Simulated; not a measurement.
# Be3N2 (P6_3/mmc): H_i (bond centre, by N), q = 0, part 2 of 2

Aim: the structure, spin and electronic states of H_i (bond centre, by N) in Be3N2 (P6_3/mmc) with charge 0. The model is a cell of 120 host atoms with 1 H put in.

Plane-wave PAW DFT, PBEsol; relaxation and single points of a defect supercell.

So far: Set-up; Relaxation, PBEsol.

### Step 3. Levels and charges at this geometry

Level of this step: plane-wave PAW DFT, PBEsol; single point of a neutral defect supercell on the structure relaxed with PBEsol.

The relaxed structure is kept and the sampling changed to a 2×2×2 shifted mesh. This run also reports how far each state near the gap is spread, and the spin density at the nuclei.

The sampling is now a 2×2×2 shifted mesh.

q0_M1.point/input.yaml

```yaml
crystal:
  checkpoint: "../q0_M1.relax.run"
  host: checkpoint
basis:
  ecutwfc: 420
  xc_grid: 2
hamiltonian:
  xc: pbesol
kpoints:
  mp_grid: { grid: [2, 2, 2], shift: [0.5, 0.5, 0.5] }
magnetization:
  spin_polarized: true
  initial_magnetization: 1
  spin_locking: { lock_magnetization: hard }
scf:
  occupations: { method: fermi_dirac, width: 0.01 }
  max_iter: 60
output:
  forces: true
  eigenvalues: true
  charged_corrections:
    epsilon: [4.54, 4.54, 5.47]
    static_epsilon: [11.71, 11.71, 32.82]
    defect_position: [0.5, 0.583333, 0.539243]
  eigenstates: { localisation: true }
  populations: true
  efg: {}
checkpoint:
  read: "../q0_M1.relax.run"
  write: "../q0_M1.point.run"
  compress: false
  write_wavefunctions: false
  write_every: 100000
```

The run is started by

```
$ dft run input.yaml --threads 4 --pin off --max-ram 7536MiB --backend cpu --events-out ev --progress --plain --runs-dir out
```

Numbers of over 12 decimals in the logs are rounded to 6 here.

The program printed:

```text
[...]
crystal.checkpoint: the structure is that of <dir>, a `relax` run, at its step 15: its result, under pbesol at a charge of 0 e; 121 atoms read, 0 with a starting moment; crystal.structure_sha256 for this input is
[...]
Crystal: 121 atoms, lattice volume = 812.349 Å³
Basis set: ecut = 420 eV, 15933 PW (Γ), exchange–correlation on 144×144×144 points (8 copies of the dense FFT grid, shifted against one another)
Bands: 314, of which v1, the nominal top of the filled ones, is band 193 counted from 1 (192 counted from 0)
Symmetry: 1 space group operations
[...]
k-points: 4 of 8 (time reversal used)
[...]
Stability of the state it starts from, as read at its close in the collinear treatment: not read negative (Ritz values of 1 − χ₀K, real part plus size of imaginary part, from 1.1 to 1.5, by its mixing steps under no symmetry); [...]
Starting moments: Σ|m| = 1 μB on 121 of 121 sites; this step starts from the density that it was given
[...]
iter 1 solved again at ethr=1.86e-7 eV; its pass at ethr=3.10e-3 eV (dr2=7.16e-4 eV) is discarded
[...]
SCF iter   6: F=-24819.082924 eV  HF=-24819.082924 eV  |F-HF|=4.34e-9  |Δ(HF+E_count)|=   1.85e-9  Δρ=5.38e-7 (↑4.12e-7 ↓5.38e-7)  dr2=6.07e-9  dr2_m=2.40e-10  M=1.000 μB ∫|m|=1.052 μB  ethr=7.33e-12  ⟨swp⟩=3.0  Hψ=4960  notcnv=0
SCF 1 converged in 6 iterations: F = -24819.082924 eV  dr2 = 6.07e-9
[...]
SCF converged after 6 iterations
[...]
Magnetization: 1.0000 μB (193.0000 up, 192.0000 down)
Absolute magnetization: 1.0542 μB (∫|ρ↑−ρ↓|, with the PAW one-centre terms)
[...]
Per-site moments (μB) at R_I (Å): [(6.305789901087408e-5, 0.684571), (6.309972203139982e-5, 0.684568), (0.000242892, 0.686889), [... 118 left out ...]
Free energy (F): -24819.082924 eV
[...]
Internal energy: -24819.082924 eV  (E = F + TS)
E sigma→0 (E₀):  -24819.082924 eV
Fermi energy:    9.502399 (↑ 10.431235, ↓ 8.919733) eV
[...]
--- Forces (eV/Å), atoms counted from 1 ---
  atom   1  Be    -0.00188611    -0.00595697     0.00022144
  atom   2  Be     0.00159697    -0.00585209     0.00025360
  [... 3 atoms left out ...]
  atom   6  Be     0.00987822    -0.00254833    -0.00162017
  [... 35 atoms left out ...]
  atom  42  Be    -0.00071055    -0.00463709     0.00048994
  [... 11 atoms left out ...]
  atom  54  N      0.00546640     0.00336116    -0.00109640
  [... 39 atoms left out ...]
  atom  94  Be    -0.00015537     0.00248843    -0.00555925
  atom  95  Be     0.00226753     0.00279837    -0.00076499
  [... 5 atoms left out ...]
  atom 101  Be     0.00140589    -0.00440485    -0.00044725
  [... 10 atoms left out ...]
  atom 112  N     -0.00551900     0.00384718    -0.00051266
  atom 113  N      0.00022197     0.00095262     0.00486641
  [... 4 atoms left out ...]
  atom 118  N      0.00010367    -0.00278848    -0.00941534
  [... 2 atoms left out ...]
  atom 121  H     -0.00017498     0.00024153     0.00372472
  max |Σ_I F_I| component: 5.83e-5 eV/Å
--- PAW observables at the nuclei: V_zz in 10²¹ V/m², potentials from the cell's mean, atoms counted from 1 ---
  [... 10 lines on atoms farther from the defect left out ...]
  atom   6  Be V_zz =    -0.300941   η = 0.2989   by run symmetry: allowed
            electrostatic potential = -243.470183 V   contact ρ = 235.565393 e/Å³   contact ρ_s (e/Å³): all electrons -0.019678, valence -0.016022
  [... 70 lines on atoms farther from the defect left out ...]
  atom  42  Be V_zz =    -0.276260   η = 0.0130   by run symmetry: allowed
[...]
atom  54  N  V_zz =    -0.858701   η = 0.1041   by run symmetry: allowed
[...]
atom  94  Be V_zz =    -0.301669   η = 0.3102   by run symmetry: allowed
[...]
atom  95  Be V_zz =    -0.331198   η = 0.0610   by run symmetry: allowed
[...]
atom 101  Be V_zz =    -0.301106   η = 0.1462   by run symmetry: allowed
[...]
atom 112  N  V_zz =    -0.856935   η = 0.1035   by run symmetry: allowed
[...]
atom 113  N  V_zz =    -0.964819   η = 0.0289   by run symmetry: allowed
[...]
atom 118  N  V_zz =    +2.327195   η = 0.1298   by run symmetry: allowed
[...]
atom 121  H  V_zz =    -0.270445   η = 0.0035   by run symmetry: allowed
[...]
--- Band table (eV; the first three rows and the last of 8) ---
[...]
[... further k-points left out ...]
--- Löwdin populations: 121 sites ---
  site symbol       q [e]    m [muB]
     0     Be      0.5202    -0.0000
     1     Be      0.5202    -0.0000
  [... 3 atoms left out ...]
     5     Be      0.5128    -0.0017
  [... 35 atoms left out ...]
    41     Be      0.5219    -0.0011
  [... 11 atoms left out ...]
    53      N      6.7768     0.0517
  [... 39 atoms left out ...]
    93     Be      0.5128    -0.0017
    94     Be      0.5195    -0.0002
  [... 5 atoms left out ...]
   100     Be      0.5188     0.0000
  [... 10 atoms left out ...]
   111      N      6.7768     0.0517
   112      N      6.7829     0.0033
  [... 4 atoms left out ...]
   117      N      6.8203     0.0646
  [... 2 atoms left out ...]
   120      H      1.2496     0.5213
  spilling = 0.048927 (of n_electrons = 385.000000)
```

It took 3.5 min on 4 threads of Arm Neoverse V2, shared host; peak memory 5.2 GiB.

Under PBEsol at a 2×2×2 shifted mesh the largest force component on this structure is 0.01 eV/Å.

From eigenstates.tsv, first k-point; energies on the run's zero. The participation number counts the atoms that a state is spread over, of 121; bands count from 0.

```
spin  band  energy (eV)  occupation  participation  largest share on  share
down   186        7.222        1.00           63.0               N53   0.03
down   187        7.330        1.00           55.7              N118   0.03
down   188        7.409        1.00           61.6               N87   0.04
down   189        7.409        1.00           60.8              N117   0.03
down   190        7.422        1.00           58.7               N57   0.05
down   191        7.714        1.00           64.8               N57   0.03
down   192       10.055        0.00            7.0              H121   0.35
down   193       12.296        0.00           97.2              Be76   0.02
down   194       12.326        0.00           86.3              Be75   0.02
down   195       12.500        0.00           80.3             Be107   0.03
down   196       12.916        0.00           94.9             Be105   0.02
  up   187        7.318        1.00           55.5              N118   0.03
  up   188        7.393        1.00           59.9               N87   0.05
  up   189        7.403        1.00           60.2               N27   0.03
  up   190        7.413        1.00           59.0               N57   0.05
  up   191        7.703        1.00           64.2               N57   0.03
  up   192        9.015        1.00            7.7              H121   0.33
  up   193       12.289        0.00           98.1              Be76   0.02
  up   194       12.319        0.00           86.4              Be75   0.02
  up   195       12.470        0.00           81.1             Be107   0.03
  up   196       12.906        0.00           95.2              Be48   0.02
  up   197       12.943        0.00           88.4              Be17   0.03
```

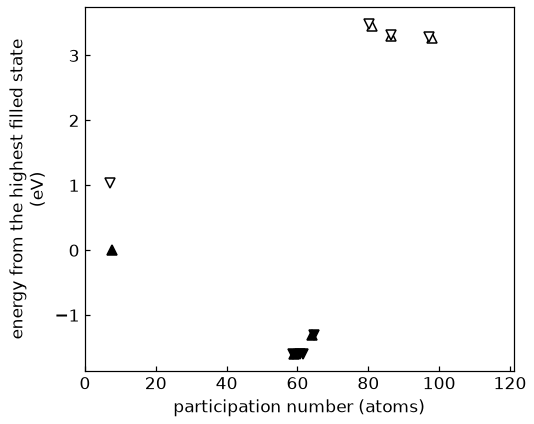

States next to the filling edge at the first k-point: energy against spread. Filled marks are occupied, open marks empty; triangles up and down are the spins.

Under PBEsol at the first k-point of a 2×2×2 shifted mesh, the highest filled state is spin up, spread over 8 of 121 atoms, and the lowest empty one, 1.04 eV above it, is spin down, spread over 7 of 121 atoms.

Valence electrons by atom (Löwdin), nearest atoms first, with the excess over far atoms of the same element, which can also hold differences between inequivalent host sites (the log counts sites from 0):

```
 atom  distance from the centre (Å)  electrons  excess
 Be94                          0.88      0.513  -0.007
 N112                          0.96      6.777  -0.048
 H121                          1.71      1.250       -
 Be42                          1.82      0.522   0.002
Be101                          1.85      0.519  -0.001
  Be6                          2.15      0.513  -0.007
 Be95                          2.19      0.520   0.000
 N113                          2.21      6.783  -0.042
```

The largest moments in the atoms' spheres: H121 0.35, N118 0.05, N30 0.04, N59 0.04, N112 0.04, N54 0.04 μB.

Isotropic hyperfine couplings from the contact spin densities (Fermi contact term with core polarisation, no dipolar part), the largest:

```
atom  isotope  distance from the centre (Å)  contact spin density (e/Å³)  A (MHz)
H121       1H                          1.71                         1.48    978.3
N112      14N                          0.96                        0.276     13.2
 N54      14N                          2.23                        0.275     13.2
 N23      14N                          3.00                        0.275     13.2
 N30      14N                          3.00                        0.252     12.1
N118      14N                          2.23                        0.252     12.1
 N59      14N                          3.61                        0.251     12.0
 N24      14N                          3.58                       0.0964      4.6
 N52      14N                          4.56                       0.0963      4.6
N113      14N                          2.21                       0.0958      4.6
```

From the caveats of place-levels on the PBEsol run of this state at a 2×2×2 shifted mesh, each cut to its opening words:

- charge 0 (1 μB): the far atoms show a dipole or second moment of the defect's charge, for which the correction takes or leaves out 0.138 eV: further moments aren't read, and [...]
- charge 0 (1 μB): its displacements don't fall off away from the defect: farther atoms stand 0.012 Å off the host's places

### Step 4. What came out

```json
{
 "charge": "0",
 "total moment": "1.00 μB, locked in the input",
 "energy gained in the first finished relaxation of this state as set up": "8.62 eV, from the start as set up",
 "largest displacement from the places given at the start": "1.71 Å",
 "neighbours of H121": "Be 1.70, Be 1.70, Be 1.70, N 1.98, N 1.98, N 1.98 Å",
 "highest filled state at the first k-point": "spin up, spread over 8 of 121 atoms",
 "lowest empty state at the first k-point": "1.04 eV above it, spin down, spread over 7 of 121 atoms",
 "largest moment in an atom's sphere": "0.35 μB on H121",
 "largest contact hyperfine coupling": "978 MHz (1H, H121)"
}
```

**Reading.** At charge 0 the cell relaxes by 8.62 eV from its start (a figure that depends in part on that start) in its first finished relaxation; after the last one (PBEsol) atoms stand up to 1.71 Å from the places given at the start; at the first k-point the highest filled state is spread over 8 of 121 atoms and the lowest empty one lies 1.04 eV above it. place-levels (PBEsol) holds charge 0 at 1 μB, and puts (+1/0) at 3.22 eV (no change of the lowest state) and (0/−1) at 1.37 eV (no change of the lowest state) above the valence top, with a gap of 3.25 eV. The energy fell by 8.623 eV from the randomly displaced start; against the sites as typed, H121 ends farthest off, by 1.71 Å, once the mean shift is taken out. H121 ends 1.71 Å from where it was put, so the defect's name tells the start alone. What this leaves open: PBEsol makes the gap too small and tends to spread out bound carriers.

[Logs are printed without paths, hosts, clocks, repeated set-up lines and the standing remarks that a program may print on its own settings, such as how far it seeks lower states.]

[Hosts, paths, dates, database ids (printed as entryN), source tags and the programs' standing remarks are cut or masked in the printed files.]

[A defect's name tells the site on which it was built; relaxed atoms can leave that site.]

[For some hosts the program warned that the k-mesh of the response run may be too coarse for force constants and the static dielectric constant; such warnings are not shown here.]
